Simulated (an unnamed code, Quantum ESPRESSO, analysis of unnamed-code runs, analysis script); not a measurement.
# Na2MoO4 (Fd-3m):V_Na, transition levels from a 56-atom cell (Quantum ESPRESSO)

At which Fermi levels does V_Na in Na2MoO4 (Fd-3m) change its charge? Model: a cell of 56 host atoms with 1 Na taken out.

Method: Quantum ESPRESSO plane-wave DFT, PBEsol, GBRV 1.5 PBEsol potentials, in Quantum ESPRESSO 7.5.

## Step 1: The structure

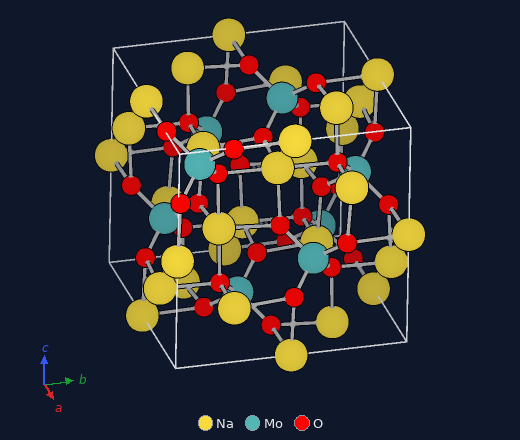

The cell as given, slightly off an axis (sodium yellow, molybdenum teal, oxygen red). Some periodic images of atoms are drawn too.

The cell holds 55 atoms: 15 Na, 8 Mo and 32 O. Cell: a = 9.086 Å, b = 9.086 Å, c = 9.086 Å, α = 90.0°, β = 90.0°, γ = 90.0°. It derives from Na2MoO4 (space group Fd-3m). Nearest the centre at fractional (0.375, 0.625, 0.875): O24 at 2.39 Å, O53 at 2.39 Å, O33 at 2.39 Å, O29 at 2.39 Å, O43 at 2.39 Å, O49 at 2.39 Å, Na4 at 3.21 Å, Na7 at 3.21 Å.

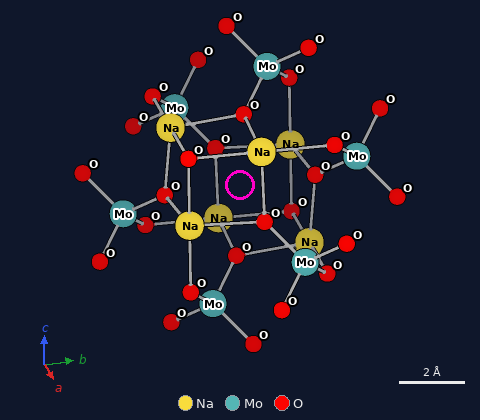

The atoms within 5 Å of the centre. A ring marks the centre wherever it is empty.

Coordinates:

```
CELL_PARAMETERS angstrom
9.08573 0.00000 0.00000
0.00000 9.08573 0.00000
0.00000 0.00000 9.08573
ATOMIC_POSITIONS crystal
Na 0.12500 0.12500 0.12500
Na 0.12500 0.62500 0.62500
Na 0.62500 0.12500 0.62500
Na 0.62500 0.62500 0.12500
Na 0.12500 0.37500 0.37500
Na 0.12500 0.87500 0.87500
Na 0.62500 0.37500 0.87500
Na 0.62500 0.87500 0.37500
Na 0.37500 0.37500 0.12500
Na 0.37500 0.87500 0.62500
Na 0.87500 0.37500 0.62500
Na 0.87500 0.87500 0.12500
Na 0.37500 0.12500 0.37500
Na 0.87500 0.12500 0.87500
Na 0.87500 0.62500 0.37500
Mo 0.00000 0.00000 0.50000
Mo 0.00000 0.50000 0.00000
Mo 0.50000 0.00000 0.00000
Mo 0.50000 0.50000 0.50000
Mo 0.25000 0.25000 0.75000
Mo 0.25000 0.75000 0.25000
Mo 0.75000 0.25000 0.25000
Mo 0.75000 0.75000 0.75000
O 0.36276 0.36276 0.86276
O 0.36276 0.86276 0.36276
O 0.86276 0.36276 0.36276
O 0.86276 0.86276 0.86276
O 0.38724 0.11276 0.11276
O 0.38724 0.61276 0.61276
O 0.88724 0.11276 0.61276
O 0.88724 0.61276 0.11276
O 0.11276 0.11276 0.38724
O 0.11276 0.61276 0.88724
O 0.61276 0.11276 0.88724
O 0.61276 0.61276 0.38724
O 0.11276 0.38724 0.11276
O 0.11276 0.88724 0.61276
O 0.61276 0.38724 0.61276
O 0.61276 0.88724 0.11276
O 0.13724 0.13724 0.86276
O 0.13724 0.63724 0.36276
O 0.63724 0.13724 0.36276
O 0.63724 0.63724 0.86276
O 0.13724 0.36276 0.63724
O 0.13724 0.86276 0.13724
O 0.63724 0.36276 0.13724
O 0.63724 0.86276 0.63724
O 0.38724 0.38724 0.38724
O 0.38724 0.88724 0.88724
O 0.88724 0.38724 0.88724
O 0.88724 0.88724 0.38724
O 0.36276 0.13724 0.63724
O 0.36276 0.63724 0.13724
O 0.86276 0.13724 0.13724
O 0.86276 0.63724 0.63724
```

Known beforehand: the electronic dielectric constant, 2.94, and the static one, 6.43, computed on the host (DFPT, PBEsol (unnamed code)).

The cell's shortest repeat is 9.1 Å.

## Step 2: Quantum ESPRESSO: the charge states

Each charge needs its own total energy at its own relaxed structure. Quantum ESPRESSO starts from the structures that the unnamed code relaxed in the same cell. A uniform background keeps charged cells neutral.

Method: Quantum ESPRESSO plane-wave DFT, PBEsol, GBRV 1.5 PBEsol potentials. One state in full; the table below says how the others differ.

pw.in reads:

```
&CONTROL
  calculation = 'relax'
  prefix = 'pwscf'
  outdir = './tmp'
  pseudo_dir = './pseudo'
  tprnfor = .true.
  disk_io = 'low'
  nstep = 70
  forc_conv_thr = 0.00078
  etot_conv_thr = 0.0001
/
&SYSTEM
  ibrav = 0
  A = 9.08573038
  nat = 55
  ntyp = 3
  ecutwfc = 40
  ecutrho = 324
  nbnd = 224
  occupations = 'fixed'
  tot_charge = -1
  nosym = .true.
/
&ELECTRONS
  conv_thr = 6d-08
  electron_maxstep = 100
  mixing_beta = 0.5
/
&IONS
  ion_dynamics = 'bfgs'
/
ATOMIC_SPECIES
Na    22.9898 na_pbesol_v1.5.uspp.F.UPF
Mo    95.9500 mo_pbesol_v1.uspp.F.UPF
O     15.9990 o_pbesol_v1.2.uspp.F.UPF
CELL_PARAMETERS alat
   1.0000000004    0.0000000000    0.0000000000
   0.0000000000    1.0000000004    0.0000000000
   0.0000000000    0.0000000000    1.0000000004
ATOMIC_POSITIONS alat
Na     0.1264137681    0.1243896495    0.1242034578
Na     0.1354317644    0.6184991187    0.6358180738
[... 1 atom line left out ...]
Na     0.6147529676    0.6303426226    0.1151994111
[... 1 atom line left out ...]
Na     0.1355010140    0.8640619171    0.8814529835
Na     0.6147625965    0.3847630747    0.8695485950
[... 1 atom line left out ...]
Na     0.3691454532    0.3847317113    0.1151534072
Na     0.3810655406    0.8641115645    0.6358448365
[... 13 atom lines left out ...]
O      0.3604828458    0.3485859742    0.8608541014
[... 4 atom lines left out ...]
O      0.3897042565    0.6097949137    0.5996512983
[... 3 atom lines left out ...]
O      0.0992608690    0.6097560689    0.8901201372
[... 9 atom lines left out ...]
O      0.6509978026    0.6390832003    0.8609035698
[... 5 atom lines left out ...]
O      0.3897719395    0.9002121491    0.8901250862
[... 3 atom lines left out ...]
O      0.3604435820    0.6390404239    0.1513654018
[... 1 atom line left out ...]
O      0.8698346929    0.6380142120    0.6341713334
K_POINTS crystal
1
0.25 0.25 0.25 1.0
```

pp_potential.in reads:

```
&INPUTPP
  prefix = 'pwscf'
  outdir = './tmp'
  filplot = 'potential.dat'
  plot_num = 11
/
&PLOT
  nfile = 1
  filepp(1) = 'potential.dat'
  iflag = 3
  output_format = 6
  fileout = 'potential.cube'
/
```

Command:

```
$ OMP_NUM_THREADS=1 mpirun -n 2 pw.x -in pw.in > pw.out
$ OMP_NUM_THREADS=1 mpirun -n 2 pp.x -in pp_potential.in > pp_potential.out
```

Log:

```text
[shortened: banners, details of potentials and solvers, and blank lines are left out]
     bravais-lattice index     =            0
     lattice parameter (alat)  =      17.1695  a.u.
     unit-cell volume          =    5061.4638 (a.u.)^3
     number of atoms/cell      =           55
     number of atomic types    =            3
     number of electrons       =       440.00
     number of Kohn-Sham states=          224
     kinetic-energy cutoff     =      40.0000  Ry
     charge density cutoff     =     324.0000  Ry
     scf convergence threshold =      6.0E-08
     mixing beta               =       0.5000
     number of iterations used =            8  plain     mixing
     energy convergence thresh.=      1.0E-04
     force convergence thresh. =      7.8E-04
     Exchange-correlation= SLA  PW   PSX  PSC
                           (   1   4  10   8   0   0   0)
     nstep                     =           70
     crystal axes: (cart. coord. in units of alat)
               a(1) = (   1.000000   0.000000   0.000000 )
               a(2) = (   0.000000   1.000000   0.000000 )
               a(3) = (   0.000000   0.000000   1.000000 )
     PseudoPot. # 1 for Na read from file:
     na_pbesol_v1.5.uspp.F.UPF
     Pseudo is Ultrasoft, Zval =  9.0
[...]
PseudoPot. # 2 for Mo read from file:
     mo_pbesol_v1.uspp.F.UPF
     Pseudo is Ultrasoft + core correction, Zval = 14.0
[...]
PseudoPot. # 3 for O  read from file:
     o_pbesol_v1.2.uspp.F.UPF
     Pseudo is Ultrasoft + core correction, Zval =  6.0
[...]
atomic species   valence    mass     pseudopotential
     Na                9.00    22.98980     Na( 1.00)
[...]
Forces acting on atoms (cartesian axes, Ry/au):
     atom    1 type  1   force =    -0.00003290    0.00001772    0.00002615
[...]
Total force =     0.004864     Total SCF correction =     0.000668
[...]
number of scf cycles    =   1
     number of bfgs steps    =   0
     energy             new  =   -3576.6823249553 Ry
     new trust radius        =       0.0012174347 bohr
[...]
ATOMIC_POSITIONS (alat)
Na               0.1264118520        0.1243906817        0.1242049811
[...]
Self-consistent Calculation
     iteration #  1     ecut=    40.00 Ry     beta= 0.50
     total energy              =   -3576.68233016 Ry
     estimated scf accuracy    <       0.00001199 Ry
     iteration #  2     ecut=    40.00 Ry     beta= 0.50
[...]
total energy              =   -3576.68233460 Ry
     estimated scf accuracy    <       0.00000009 Ry
     iteration #  5     ecut=    40.00 Ry     beta= 0.50
[...]
k = 0.2500 0.2500 0.2500 ( 21641 PWs)   bands (ev):
   -56.3918 -56.3914 -56.2765 -56.2763 -56.2762 -56.2760 -56.2758 -56.2757
[...]
highest occupied, lowest unoccupied level (ev):     3.8869    8.3704
!    total energy              =   -3576.68233460 Ry
     estimated scf accuracy    <       0.00000006 Ry
[...]
convergence has been achieved in   5 iterations
     Forces acting on atoms (cartesian axes, Ry/au):
     atom    1 type  1   force =    -0.00001457    0.00001295    0.00000801
[...]
Total force =     0.002770     Total SCF correction =     0.000657
[...]
bfgs converged in   2 scf cycles and   1 bfgs steps
[...]
End of BFGS Geometry Optimization
     Final energy             =   -3576.6823345988 Ry
[...]
ATOMIC_POSITIONS (alat)
Na               0.1264118520        0.1243906817        0.1242049811
[...]
JOB DONE.
```

Elapsed: 6.1 min, on 2 MPI ranks of Arm Neoverse V2, shared host; peak memory 2 GiB; 12 min of CPU time.

The runs, on 2 MPI ranks of Arm Neoverse V2, shared host:

```tsv
charge	moment held (μB)	k-points	occupations	outcome	force calls	largest force component (eV/Å)	time
−1	no spin	one point at (¼, ¼, ¼)	fixed	converged	2	0.016	6.1 min
+1	no spin	one point at (¼, ¼, ¼)	0.01 eV wide	converged	2	0.0086	14 min
0	1	one point at (¼, ¼, ¼)	fixed	converged	2	0.0095	21 min
+1	2	one point at (¼, ¼, ¼)	0.01 eV wide	converged	2	0.012	19 min
```

## Step 3: Corrections and levels

A charged cell interacts with its periodic copies and the background. The energy of a point charge, screened by the host's static dielectric constant, removes the leading part. The potential at far atoms (Gaussian weight of 0.7 Å), less the host's and less the model's, gives a shift, which enters times the charge.

The host is the defect-free supercell at the same k-points; band edges come from the unit cell, dense mesh. Chemical potentials: Mo (bcc), Na (bcc) and O (O2 molecule), in the same program.

Quantum ESPRESSO, by state, in eV:

```tsv
charge	moment (μB)	energy over the host, electrons at the valence top	point-charge term	shift at far sites	its spread	correction
−1	0	1299.53	0.350	-0.110	0.031	0.460
0	1	1299.76	0.000	-0.233	0.030	0.000
+1	0	1300.09	0.350	-0.371	0.081	-0.021
+1	2	1300.01	0.350	-0.362	0.066	-0.013
```

Potentials at atomic sites for charge −1, some of the atoms:

```tsv
atom	distance from the model charge, at the starting site (Å)	potential less the host's (eV)	point-charge model (eV)
O49	2.507	-0.224	0.237
O43	2.514	-0.222	0.235
Na10	3.073	-0.159	0.086
Na4	3.084	-0.159	0.084
Mo18	3.847	-0.194	-0.020
Mo17	3.853	-0.193	-0.020
O47	3.908	-0.121	-0.046
O38	3.913	-0.121	-0.047
O37	4.119	-0.367	-0.069
O35	4.999	-0.168	-0.084
O55	5.002	-0.168	-0.084
O50	5.005	-0.171	-0.084
O41	5.007	-0.169	-0.084
Na8	5.549	-0.284	-0.130
Na12	5.553	-0.285	-0.130
Mo22	5.903	-0.291	-0.171
Na15	6.421	-0.212	-0.144
O51	6.703	-0.307	-0.173
O42	6.715	-0.305	-0.173
```

Levels between the charges obtained, the lowest state of each, in eV from the valence top:

```tsv
level	corrected	uncorrected
(+1/0)	-0.244	-0.256
(0/−1)	0.237	-0.223
```

Chemical potentials of the elements' reference phases in the same program. Formation energy by charge state (elemental references; gap 4.46 eV):

```tsv
charge	at valence top (eV)	at conduction bottom (eV)	correction included (eV)
+1	5.22	9.68	-0.01
0	4.98	4.98	0.00
−1	5.21	0.75	0.46
```

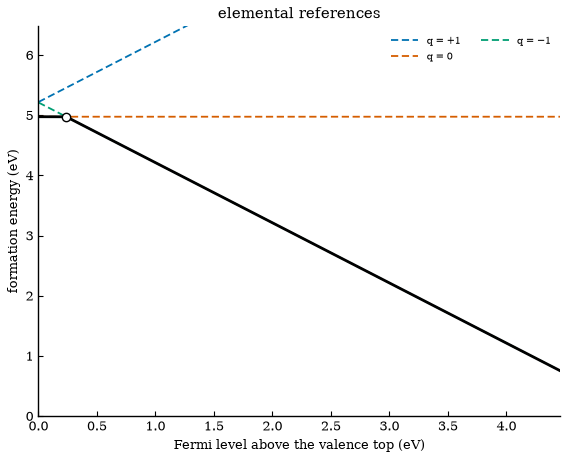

Formation energy against Fermi level; the thick line follows the lowest charge state and circles mark the transition levels.

## Step 4: Results

| Quantity | Value |
| --- | --- |
| gap of the host | 4.46 eV |
| formation energy at charge minus 1, Fermi level at the valence top, the exchanged atoms from their elements | 5.21 eV |

With Quantum ESPRESSO, V_Na has (0/−1) at 0.24 eV from the valence top, in doubt (see the remarks), in a gap of 4.46 eV (charges −1 to +1 were run). The largest correction, 0.460 eV at charge −1, is 0.350 eV from the point charge and 0.110 eV from the shift. Of the steps between neighbouring charges, (+1/0) (-0.24 eV) lies outside the gap. Where such a step puts a carrier into a host band, it costs more at these k-points than at the band edge (no band-filling term is applied), and its value means little; where the carrier stays bound, the too small gap or a large relaxation puts the step outside. (0/−1) stands at 0.24 eV corrected and at 0.01 eV with the shift of the neutral cell alone; the second value is within 0.25 eV of a band edge or past it. The correction assumes a bound carrier. At charge 0 and +1 the lowest empty level stands within 0.1 eV of the host's valence top or under it, so that hole isn't clearly bound. Keep in mind: one k-point off the zone centre stands for the whole zone; PBEsol makes the gap too small and tends to spread out bound carriers.

[Logs are printed without paths, hosts, clocks, repeated set-up lines and the standing remarks that a program may print on its own settings, such as how far it seeks lower states.]

[Hosts, paths, dates, database ids (printed as entryN), source tags and the programs' standing remarks are cut or masked in the printed files.]

[Where a table of states has a column of steps, it counts the stored structures, which are thinned; the runs took as many ionic steps or more.]

[For some hosts the program warned that the k-mesh of the response run may be too coarse for force constants and the static dielectric constant; such warnings are not shown here.]
